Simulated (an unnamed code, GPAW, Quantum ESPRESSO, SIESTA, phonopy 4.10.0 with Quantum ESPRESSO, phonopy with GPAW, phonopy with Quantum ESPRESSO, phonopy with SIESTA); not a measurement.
# WS2 (P-6m2): modes at Γ in several programs, part 2 of 3

Wanted: relaxed cell and Γ modes of WS2 (P-6m2), from more than one program.

unnamed code; DFT LDA, scalar-relativistic, plane waves, PAW (first level; the others are named where they enter).

So far. Step 2 (A probe with smearing): A gap of 1.8 eV opens on this mesh, so the crystal is taken as an insulator; the start stands at -2.1 GPa. Step 4 (Tight relaxation): The pressure is down to 0.002 GPa, small enough for phonons. The relaxed cell has a = 3.125, c = 16.953 Å (conventional setting).

## (5) Linear response in the unnamed code

Linear response needs no supercell and no finite shift, so it serves as the reference. The response to a field is asked too, for the Born charges and infrared strengths.

File input.yaml:

```yaml
crystal:
  lattice:
    - [3.1252723197, 0.0, 0.0]
    - [-1.5626361598, 2.7065652226, 0.0]
    - [0.0, 0.0, 16.9528581661]
  atoms:
    - { symbol: W, position: [0.3333333333, 0.6666666667, 0.0] }
    - { symbol: S, position: [0.6666666667, 0.3333333333, 0.9079460438] }
    - { symbol: S, position: [0.6666666667, 0.3333333333, 0.0920539562] }
kpoints:
  mp_grid: { grid: [9, 9, 2] }
hamiltonian:
  xc: lda
scf:
  occupations: { method: fixed }
output:
  eigenvalues: true
phonons:
  method: dfpt
  dielectric: true
  rigid_motions: translations
```

On the command line:

```bash
dft run input.yaml --threads 2 --pin off --max-ram 5120MiB --backend cpu --events-out ev --progress --plain --runs-dir out
```

Numbers of over 12 decimals in the logs are rounded to 6 here.

The program printed:

```text
[...]
Crystal: 3 atoms, lattice volume = 143.400 Å³
Basis set: ecut = 420 eV, 2793 PW (Γ), exchange–correlation on 48×48×240 points (8 copies of the dense FFT grid, shifted against one another)
Bands: 17, of which v1, the nominal top of the filled ones, is band 13 counted from 1 (12 counted from 0)
Symmetry: 12 space group operations
k-points: 50 of 162 (irreducible under 2 space group operations, time reversal used)
[...]
SCF iter   1: F=—  HF=-11871.605693 eV  |F-HF|=—  |Δ(HF+E_count)|=         —  Δρ=7.05e-3  dr2=1.67e-1  ethr=1.77e-3  ⟨swp⟩=6.4  Hψ=4782  notcnv=0  defer=61
[...]
SCF iter   9: F=-11871.583150 eV  HF=-11871.583150 eV  |F-HF|=4.18e-11  |Δ(HF+E_count)|=  9.82e-11  Δρ=1.93e-7  dr2=5.94e-11  ethr=1.00e-12  ⟨swp⟩=13.6  Hψ=7727  notcnv=0
SCF 1 converged in 9 iterations: F = -11871.583150 eV  dr2 = 5.94e-11
[...]
NSCF: frozen V_eff on 2 k-points
DFPT response loops at Γ: preconditioner auto → none (the input reference at scf.mixing.eps_inf says where Resta's filter doesn't serve); β = 0.50; Broyden in place of MSR1
── the response to a field inside a basis, on 10×10×2 k-points: an SCF that follows is theirs, and a resumed run solves both again ──
Bands: 14, of which v1, the nominal top of the filled ones, is band 13 counted from 1 (12 counted from 0)
k-points: 30 of 200 (irreducible under 4 space group operations, time reversal used)
[...]
Eigensolver: Dense (30 Hₖ)
SCF iter   1: F=—  HF=-11871.579253 eV  |F-HF|=—  |Δ(HF+E_count)|=         —  Δρ=9.35e-5  dr2=2.24e-6  ethr=1.00e-1
[...]
SCF iter   4: F=-11871.579253 eV  HF=-11871.579253 eV  |F-HF|=1.26e-9  |Δ(HF+E_count)|=   5.09e-7  Δρ=2.21e-6  dr2=2.87e-9  ethr=2.29e-9
SCF 1 converged in 4 iterations: F = -11871.579253 eV  dr2 = 2.87e-9
[...]
WARN: field response: ε∞ stands inside a basis, on 10×10×2 points; the force constants stand on the 9×9×2 k-mesh, whose period is 12.80 times the interband length at k = (0.3333, 0.3333, 0.0000), direct gap 1.987 eV, under 14: take them and everything formed from them as unconverged, and compare with a denser kpoints.mp_grid
SCF converged after 9 iterations
Free energy (F): -11871.583150 eV
[...]
Internal energy: -11871.583150 eV  (E = F + TS)
E sigma→0 (E₀):  -11871.583150 eV
Fermi energy:    0.265912 eV
[...]
--- Band table (eV; the first three rows and the last of 50) ---
  k-point 0: bands = [... 9 lower, -1.9357, -1.2913, -1.2913, 0.1091, 3.3196, 3.3196, 3.5136, 3.5136]
  k-point 1: bands = [... 9 lower, -1.9357, -1.2913, -1.2913, 0.1091, 3.3195, 3.3195, 3.5136, 3.5136]
  k-point 2: bands = [... 9 lower, -2.3874, -1.6171, -1.0521, 0.0207, 2.9896, 3.1619, 3.3212, 3.7040]
  k-point 49: bands = [... 9 lower, -3.4453, -2.6875, -1.3769, -0.5147, 2.5975, 3.6209, 3.6590, 5.4445]
--- Phonons (Γ-DFPT): 4 representative perturbations + reference, on 50 of 162 k-points (Σ response iterations 14) ---
  k mesh reduced under 2 symmetry operations, with k and −k counted as one. Each operation leaves every solved perturbation unchanged. A smaller set is not considered because the run solves the response to a homogeneous field
  ASR residual: 5.190e-4 → 0.000e0 eV/Å²; symmetrization residual: 3.544e-6 eV/Å²
  ASR residual per site (eV/Å²): 5.19e-4 4.38e-5 4.38e-5
  Γ frequencies (cm⁻¹): 0.00 0.00 0.00 299.39 299.39 360.75 360.75 421.25 442.73
  ε∞ (high-frequency dielectric tensor):
        5.559955     0.000000     0.000000
        0.000000     5.559955     0.000000
        0.000000     0.000000     1.432617
  ε⁰ (static dielectric tensor: ions relaxed, cell fixed):
        5.587780     0.000000     0.000000
        0.000000     5.587780     0.000000
        0.000000     0.000000     1.432954
  ε⁰ − ε∞ (ionic part):
        0.027825     0.000000     0.000000
        0.000000     0.027825    -0.000000
        0.000000    -0.000000     0.000336
  softest optical mode at Γ: 299.39 cm⁻¹; the repairs (sum rule, projections) moved no ω² at Γ by more than (1.02 cm⁻¹)²
  Born effective charges Z* (e; rows j = field, columns β = displacement):
    site 0:
        -0.70830   -0.00000   -0.00000
         0.00000   -0.70830    0.00000
        -0.00000    0.00000   -0.09558
    site 1:
         0.35415    0.00000    0.00000
        -0.00000    0.35415    0.00000
         0.00000   -0.00000    0.04779
    site 2:
         0.35415    0.00000   -0.00000
         0.00000    0.35415   -0.00000
         0.00000   -0.00000    0.04779
  Z* charge neutrality: 7.140e-4 e pre-enforcement
  solved inside a basis spanned on kpoints, on 10×10×2 k-points, its susceptibility summed on 22×22×4: ε∞ is read to err by 1.6e-2, Z* by 1.5e-2 e (field_mesh: kpoints solves on kpoints); Z* is corrected for what the basis lacks
  optical modes at Γ without the LO–TO term, one row a degenerate level:
      ω (cm⁻¹)  modes    IR ((D/Å)²/amu)
        299.39      2             0.0000
        360.75      2             0.4869
        421.25      1             0.0000
        442.73      1             0.0044
  optical modes at Γ + LO–TO along q̂ = [1.0000, 0.0000, 0.0000]:
      ω (cm⁻¹)  modes    IR ((D/Å)²/amu)
        299.39      2             0.0000
        360.75      1             0.2435
        361.65      1             0.2435
        421.25      1             0.0000
        442.73      1             0.0044
  optical modes at Γ + LO–TO along q̂ = [0.0000, 1.0000, 0.0000]:
      ω (cm⁻¹)  modes    IR ((D/Å)²/amu)
        299.39      2             0.0000
        360.75      1             0.2435
        361.65      1             0.2435
        421.25      1             0.0000
        442.73      1             0.0044
  optical modes at Γ + LO–TO along q̂ = [0.0000, 0.0000, 1.0000]:
      ω (cm⁻¹)  modes    IR ((D/Å)²/amu)
        299.39      2             0.0000
        360.75      2             0.4869
        421.25      1             0.0000
        442.78      1             0.0044
```

It took 58 s on 2 threads of Arm Neoverse V2, shared host; peak memory 0.81 GiB.

Worked out from the results:

```
sum-rule residual before enforcement             : 5.19e-4 eV/Å²
miss of the charge sum rule                      : 7.14e-4 e
estimated error of the dielectric tensor         : 0.01572
estimated error of the Born charges              : 0.01482 e
highest optical zone-centre mode (no LO-TO term) : 442.7 cm⁻¹
lowest optical zone-centre mode                  : 299.4 cm⁻¹
mean high-frequency dielectric constant          : 4.184
largest Born charge in size (third of the trace) : 0.5041 e
mean static dielectric constant                  : 4.203
highest mode moved by the LO-TO term             : 361.6 cm⁻¹
```

No LO-TO term; unit eigenvectors of the mass-weighted matrix. The modes at Γ (shares of kinetic energy by element, %):

| mode | frequency (cm⁻¹) | W % | S % |
| --- | --- | --- | --- |
| 1 | 0.0 | 74 | 26 |
| 2 | 0.0 | 74 | 26 |
| 3 | 0.0 | 74 | 26 |
| 4 | 299.4 | 0 | 100 |
| 5 | 299.4 | 0 | 100 |
| 6 | 360.7 | 26 | 74 |
| 7 | 360.7 | 26 | 74 |
| 8 | 421.3 | 0 | 100 |
| 9 | 442.7 | 26 | 74 |

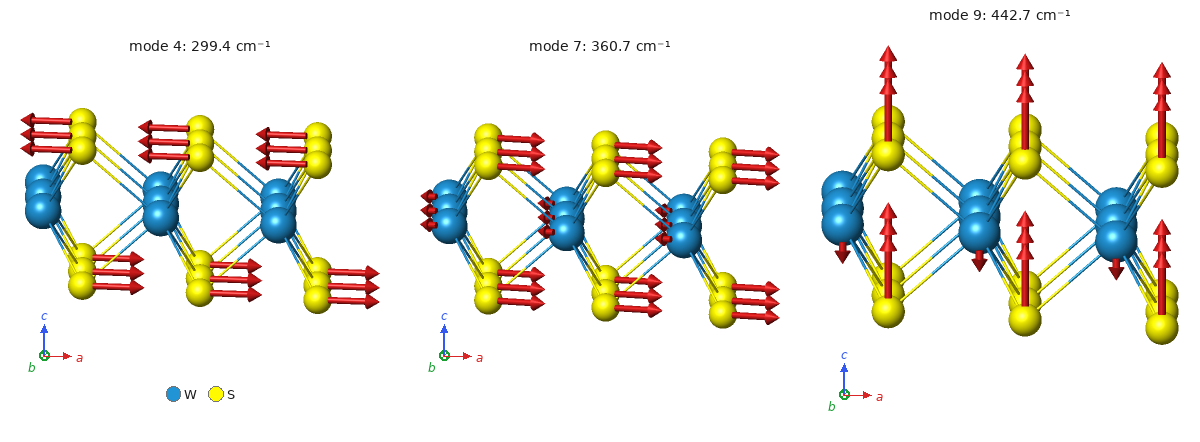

Displacement patterns of modes 4, 7 and 9 at Γ; arrows are exaggerated. 3×3×1 cells are drawn.

Transverse modes. Infrared lines, with heights relative to the strongest:

| position (cm⁻¹) | label | IR intensity ((D/Å)²/amu), degenerate modes summed, relative |
| --- | --- | --- |
| 299 | E'' | 0.0 |
| 361 | E' | 100 |
| 421 | A1' | 0.0 |
| 443 | A2'' | 0.9 |

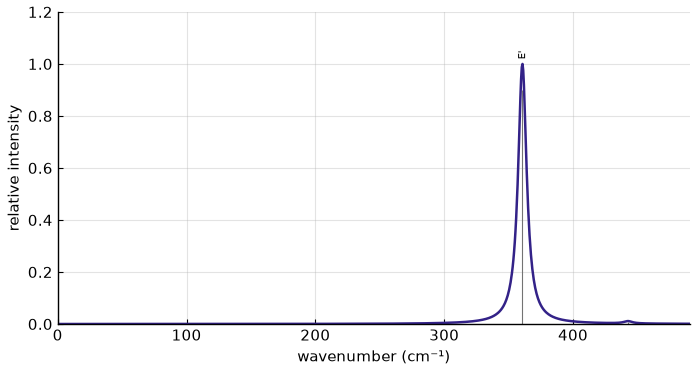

The infrared spectrum, broadened with Lorentzians of width 8 cm⁻¹; bars mark the lines.

The lowest optical mode at Γ lies at 299 cm⁻¹.

## (6) Atoms to rest in the given cell, Quantum ESPRESSO LDA

The cell is kept, and the atoms are brought to rest at this level, so that the force constants belong to its own geometry. Plane waves with GBRV ultrasoft potentials: the basis doesn't move with the atoms and converges with the cutoff.

This step: DFT LDA, plane waves, GBRV ultrasoft pseudopotentials (Quantum ESPRESSO 7.5).

File relax.py:

```python
import os
import numpy as np
from ase.io import read, write
from ase.calculators.espresso import Espresso, EspressoProfile
from ase.constraints import FixSymmetry
from ase.optimize import BFGS

def calculator(label):
    return Espresso(profile=EspressoProfile(command='mpirun -n 2 pw.x -nk 2', pseudo_dir=os.path.abspath('pseudo')), directory=label,
                    pseudopotentials={'W': 'W.upf', 'S': 'S.upf'}, kpts=(9, 9, 2),
                    input_data=dict(ecutwfc=40.0, ecutrho=240.0, occupations='smearing', smearing='gaussian', degauss=0.002, conv_thr=1e-10,
                                    mixing_beta=0.7, electron_maxstep=200, tprnfor=True, tstress=False))

atoms = read('POSCAR')
atoms.set_constraint(FixSymmetry(atoms, symprec=1e-3))
atoms.calc = calculator('relax')
opt = BFGS(atoms, trajectory='relax.traj')
if not opt.run(fmax=0.002, steps=80):
    raise RuntimeError('relaxation not converged')
print('cell', atoms.cell.cellpar().round(4), 'volume per atom', round(atoms.get_volume() / len(atoms), 4))
```

File POSCAR:

```
W  S 
 1.0000000000000000
     3.1252723196916357    0.0000000000000000    0.0000000000000000
    -1.5626361598458178    2.7065652225972783    0.0000000000000000
     0.0000000000000000    0.0000000000000000   16.9528581661015600
 W   S  
   1   2
Direct
  0.3333333333333333  0.6666666666666666  0.0000000000000000
  0.6666666666666666  0.3333333333333333  0.9079460438452869
  0.6666666666666666  0.3333333333333333  0.0920539561547132
```

On the command line:

```bash
python relax.py
```

The program printed:

```text
[clock times left out]
Step          Energy          fmax
BFGS:    0    -2824.617642        0.053760
BFGS:    1    -2824.617713        0.037599
BFGS:    2    -2824.617780        0.000115
cell [  3.1253   3.1253  16.9529  90.      90.     120.    ] volume per atom 47.8
```

No atom moved by 0.005 Å in the relaxation.

The free energy falls by 0.0 meV an atom, and the optimiser's largest gradient ends at 1.2e-4 eV/Å.

## (7) Displaced cells, Quantum ESPRESSO LDA

At the zone centre all cells move alike, so single atoms of the unit cell are moved, by 0.03 Å along the few directions that symmetry leaves unlike.

File forces.py:

```python
import os
import numpy as np
from ase.io import read, write
from ase.calculators.espresso import Espresso, EspressoProfile
from glob import glob

def calculator(label):
    return Espresso(profile=EspressoProfile(command='mpirun -n 2 pw.x -nk 2', pseudo_dir=os.path.abspath('pseudo')), directory=label,
                    pseudopotentials={'W': 'W.upf', 'S': 'S.upf'}, kpts=(9, 9, 2),
                    input_data=dict(ecutwfc=40.0, ecutrho=240.0, occupations='smearing', smearing='gaussian', degauss=0.002, conv_thr=1e-10,
                                    mixing_beta=0.7, electron_maxstep=200, tprnfor=True, tstress=False))

forces = []
for name in sorted(glob('POSCAR-*')):
    atoms = read(name, format='vasp')
    atoms.calc = calculator(name.replace('POSCAR', 'disp'))
    forces.append(atoms.get_forces())
    print(name, 'energy', round(atoms.get_potential_energy(), 6), 'eV  largest force', round(float(abs(forces[-1]).max()), 5), 'eV/A', flush=True)
np.save('forces.npy', np.array(forces))
```

File POSCAR:

```
W  S 
 1.0000000000000000
     3.1252722967992734    0.0000000000000000    0.0000000000000000
    -1.5626361733996368    2.7065651883381543    0.0000000000000000
     0.0000000000000000    0.0000000000000000   16.9528582000000014
 W   S  
   1   2
Direct
  0.3333333333333333  0.6666666666666666  0.0000000000000000
  0.6666666666666666  0.3333333333333333  0.9077953000000000
  0.6666666666666666  0.3333333333333333  0.0922047000000000
```

File displace.py:

```python
import phonopy
from phonopy.interface.calculator import read_crystal_structure, write_supercells_with_displacements

cell, info = read_crystal_structure('POSCAR', interface_mode='vasp')
ph = phonopy.Phonopy(cell, supercell_matrix=[1, 1, 1], primitive_matrix='P')
ph.generate_displacements(distance=0.03)
write_supercells_with_displacements('vasp', ph.supercell, ph.supercells_with_displacements)
ph.save('phonopy_disp.yaml')
print(len(ph.supercells_with_displacements), 'displaced supercells of', len(ph.supercell), 'atoms')
```

On the command line:

```bash
python displace.py
python forces.py
```

The program printed:

```text
POSCAR-001 energy -2824.602504 eV  largest force 1.01276 eV/A
POSCAR-002 energy -2824.609097 eV  largest force 0.58122 eV/A
POSCAR-003 energy -2824.609514 eV  largest force 0.54305 eV/A
```

The largest force components lie between 0.54 and 1.0 eV/Å.

## (8) Force constants by phonopy, Quantum ESPRESSO LDA

Forces over shifts give the constants, symmetry fills in the rest, and the drift of the forces is removed so that the acoustic modes vanish at Γ.

File phonons.py:

```python
import numpy as np
import phonopy

ph = phonopy.load('phonopy_disp.yaml', produce_fc=False, is_nac=False)
f = np.load('forces.npy')
ph.forces = f - f.mean(axis=1, keepdims=True)
ph.produce_force_constants()
ph.symmetrize_force_constants()
ph.run_qpoints([[0, 0, 0]])
print('THz', np.round(ph.qpoints.frequencies[0], 3))
ph.set_irreps([0, 0, 0], degeneracy_tolerance=0.05)
ph.show_irreps()
```

On the command line:

```bash
python phonons.py
```

The program printed:

```text
THz [-0.     0.     0.     8.987  8.987 10.829 10.829 12.632 13.285]

-------------------------------
  Irreducible representations
-------------------------------
q-point: [0. 0. 0.]
Point group: -6m2
Point group at q-point: -6m2

Original rotation matrices:

     1         2         3         4         5         6
 --------  --------  --------  --------  --------  --------
  1  0  0  -1  1  0   0 -1  0   1  0  0  -1  1  0   0 -1  0
  0  1  0  -1  0  0   1 -1  0   0  1  0  -1  0  0   1 -1  0
  0  0  1   0  0 -1   0  0  1   0  0 -1   0  0  1   0  0 -1

     7         8         9        10        11        12
 --------  --------  --------  --------  --------  --------
  0 -1  0   1  0  0  -1  1  0   0 -1  0   1  0  0  -1  1  0
 -1  0  0   1 -1  0   0  1  0  -1  0  0   1 -1  0   0  1  0
  0  0 -1   0  0  1   0  0 -1   0  0  1   0  0 -1   0  0  1

Transformation matrix:

 1.000  0.000  0.000
 0.000  1.000  0.000
 0.000  0.000  1.000

Rotation matrices after transformation matrix:

     E        S3        C3        sgh       C3        S3
 --------  --------  --------  --------  --------  --------
  1  0  0  -1  1  0   0 -1  0   1  0  0  -1  1  0   0 -1  0
  0  1  0  -1  0  0   1 -1  0   0  1  0  -1  0  0   1 -1  0
  0  0  1   0  0 -1   0  0  1   0  0 -1   0  0  1   0  0 -1

    C'2       sgv       C'2       sgv       C'2       sgv
 --------  --------  --------  --------  --------  --------
  0 -1  0   1  0  0  -1  1  0   0 -1  0   1  0  0  -1  1  0
 -1  0  0   1 -1  0   0  1  0  -1  0  0   1 -1  0   0  1  0
  0  0 -1   0  0  1   0  0 -1   0  0  1   0  0 -1   0  0  1

Character table:

  1 (   0.000): Not found. Try adjusting tolerance value in IRREPS.
    ( 3,   0.0) ( 2, 180.0) ( 0,   0.0) ( 1,   0.0) ( 0,   0.0) ( 2, 180.0)
    ( 1, 180.0) ( 1,   0.0) ( 1, 180.0) ( 1,   0.0) ( 1, 180.0) ( 1,   0.0)

  4 (   8.987): E''
    ( 2,   0.0) ( 1,   0.0) ( 1, 180.0) ( 2, 180.0) ( 1, 180.0) ( 1,   0.0)
    ( 0,   0.0) ( 0,   0.0) ( 0,   0.0) ( 0,   0.0) ( 0,   0.0) ( 0,   0.0)

  6 (  10.829): E'
    ( 2,   0.0) ( 1, 180.0) ( 1, 180.0) ( 2,   0.0) ( 1, 180.0) ( 1, 180.0)
    ( 0,   0.0) ( 0,   0.0) ( 0,   0.0) ( 0,   0.0) ( 0,   0.0) ( 0,   0.0)

  8 (  12.632): A1'
    ( 1,   0.0) ( 1,   0.0) ( 1,   0.0) ( 1,   0.0) ( 1,   0.0) ( 1,   0.0)
    ( 1,   0.0) ( 1,   0.0) ( 1,   0.0) ( 1,   0.0) ( 1,   0.0) ( 1,   0.0)

  9 (  13.285): A2''
    ( 1,   0.0) ( 1, 180.0) ( 1,   0.0) ( 1, 180.0) ( 1,   0.0) ( 1, 180.0)
    ( 1, 180.0) ( 1,   0.0) ( 1, 180.0) ( 1,   0.0) ( 1, 180.0) ( 1,   0.0)
```

Worked out from the results:

* highest optical zone-centre mode (no LO-TO term): 443.1 cm⁻¹
* lowest optical zone-centre mode: 299.8 cm⁻¹

No LO-TO term; unit eigenvectors of the mass-weighted matrix. Modes at Γ, with each element's share of the kinetic energy:

| mode | frequency (cm⁻¹) | W % | S % |
| --- | --- | --- | --- |
| 1 | 0.0 | 74 | 26 |
| 2 | 0.0 | 74 | 26 |
| 3 | 0.0 | 74 | 26 |
| 4 | 299.8 | 0 | 100 |
| 5 | 299.8 | 0 | 100 |
| 6 | 361.2 | 26 | 74 |
| 7 | 361.2 | 26 | 74 |
| 8 | 421.4 | 0 | 100 |
| 9 | 443.1 | 26 | 74 |

The highest optical mode goes from 442.7 cm⁻¹ in the first level to 443.1 cm⁻¹ in the same cell.

## (9) The two compared: unnamed-code LDA and Quantum ESPRESSO LDA GBRV ultrasoft 40

Modes are matched by rank at each shared wavevector, so modes of unlike symmetry can be paired where their order differs.

Numbers from this step:

```
root-mean-square difference : 0.39 cm⁻¹
largest difference          : 0.46 cm⁻¹
```

Mode numbers are those of the first run; the acoustic modes at Γ are left out. Frequencies side by side, by row:

| q (reciprocal lattice) | mode | unnamed-code LDA (cm⁻¹) | Quantum ESPRESSO LDA GBRV ultrasoft 40 (cm⁻¹) |
| --- | --- | --- | --- |
| 0 0 0 | 4 | 299.4 | 299.8 |
| 0 0 0 | 5 | 299.4 | 299.8 |
| 0 0 0 | 6 | 360.8 | 361.2 |
| 0 0 0 | 7 | 360.8 | 361.2 |
| 0 0 0 | 8 | 421.2 | 421.4 |
| 0 0 0 | 9 | 442.7 | 443.1 |

The largest difference on the solved modes is 0.46 cm⁻¹, 0.10 % of the first level's highest frequency.

## (10) Atoms to rest in the given cell, GPAW LDA

The cell is kept, and the atoms are brought to rest at this level, so that the force constants belong to its own geometry. Plane waves don't move with the atoms and converge with the cutoff; the PAW setups add fixed atomic parts.

This step: DFT LDA, scalar-relativistic, plane waves, GPAW PAW setups (GPAW 26.7.0).

File relax.py:

```python
import os
import numpy as np
from ase.io import read, write
from gpaw import GPAW, PW, FermiDirac
from ase.constraints import FixSymmetry
from ase.optimize import BFGS

def calculator(label):
    return GPAW(mode=PW(400), xc='LDA', kpts={'size': (9, 9, 2), 'gamma': True}, occupations=FermiDirac(0.01),
                convergence={'forces': 1e-4, 'density': 1e-7}, maxiter=200, txt=label + '.txt')

atoms = read('POSCAR')
atoms.set_constraint(FixSymmetry(atoms, symprec=1e-3))
atoms.calc = calculator('relax')
opt = BFGS(atoms, trajectory='relax.traj')
if not opt.run(fmax=0.002, steps=80):
    raise RuntimeError('relaxation not converged')
print('cell', atoms.cell.cellpar().round(4), 'volume per atom', round(atoms.get_volume() / len(atoms), 4))
```

File POSCAR:

```
W  S 
 1.0000000000000000
     3.1252723196916357    0.0000000000000000    0.0000000000000000
    -1.5626361598458178    2.7065652225972783    0.0000000000000000
     0.0000000000000000    0.0000000000000000   16.9528581661015600
 W   S  
   1   2
Direct
  0.3333333333333333  0.6666666666666666  0.0000000000000000
  0.6666666666666666  0.3333333333333333  0.9079460438452869
  0.6666666666666666  0.3333333333333333  0.0920539561547132
```

On the command line:

```bash
mpirun -n 2 gpaw python relax.py
```

The program printed:

```text
[clock times left out]
Step          Energy          fmax
BFGS:    0      -24.825228        0.055086
BFGS:    1      -24.825301        0.038717
BFGS:    2      -24.825373        0.000134
cell [  3.1253   3.1253  16.9529  90.      90.     120.    ] volume per atom 47.8
cell [  3.1253   3.1253  16.9529  90.      90.     120.    ] volume per atom 47.8
```

No atom moved by 0.005 Å in the relaxation.

The free energy falls by 0.0 meV an atom, and the optimiser's largest gradient ends at 1.3e-4 eV/Å.

## (11) Displaced cells, GPAW LDA

File forces.py:

```python
import os
import numpy as np
from ase.io import read, write
from gpaw import GPAW, PW, FermiDirac
from glob import glob
from ase.parallel import parprint, world

def calculator(label):
    return GPAW(mode=PW(400), xc='LDA', kpts={'size': (9, 9, 2), 'gamma': True}, occupations=FermiDirac(0.01),
                convergence={'forces': 1e-4, 'density': 1e-7}, maxiter=200, txt=label + '.txt')

forces = []
for name in sorted(glob('POSCAR-*')):
    atoms = read(name, format='vasp')
    atoms.calc = calculator(name.replace('POSCAR', 'disp'))
    forces.append(atoms.get_forces())
    parprint(name, 'energy', round(atoms.get_potential_energy(), 6), 'eV  largest force', round(float(abs(forces[-1]).max()), 5), 'eV/A', flush=True)
if world.rank == 0:
    np.save('forces.npy', np.array(forces))
```

File POSCAR:

```
W  S 
 1.0000000000000000
     3.1252722967992734    0.0000000000000000    0.0000000000000000
    -1.5626361733996368    2.7065651883381543    0.0000000000000000
     0.0000000000000000    0.0000000000000000   16.9528582000000014
 W   S  
   1   2
Direct
  0.3333333333333333  0.6666666666666666  0.0000000000000000
  0.6666666666666666  0.3333333333333333  0.9081023000000000
  0.6666666666666666  0.3333333333333333  0.0918977000000000
```

displace.py is that of step 7.

On the command line:

```bash
python displace.py
mpirun -n 2 gpaw python forces.py
```

The program printed:

```text
POSCAR-001 energy -24.810183 eV  largest force 1.00675 eV/A
POSCAR-002 energy -24.816747 eV  largest force 0.57943 eV/A
POSCAR-003 energy -24.81714 eV  largest force 0.54165 eV/A
```

The largest force components lie between 0.54 and 1.0 eV/Å.

(Continued in part 3 of 3.)

[Host names and launcher messages were left out of these logs when they were recorded.]

[Logs are printed without paths, hosts, clocks, repeated set-up lines and the standing remarks that a program may print on its own settings, such as how far it seeks lower states.]

[Hosts, paths, dates, database ids (printed as entryN), source tags and the programs' standing remarks are cut or masked in the printed files.]
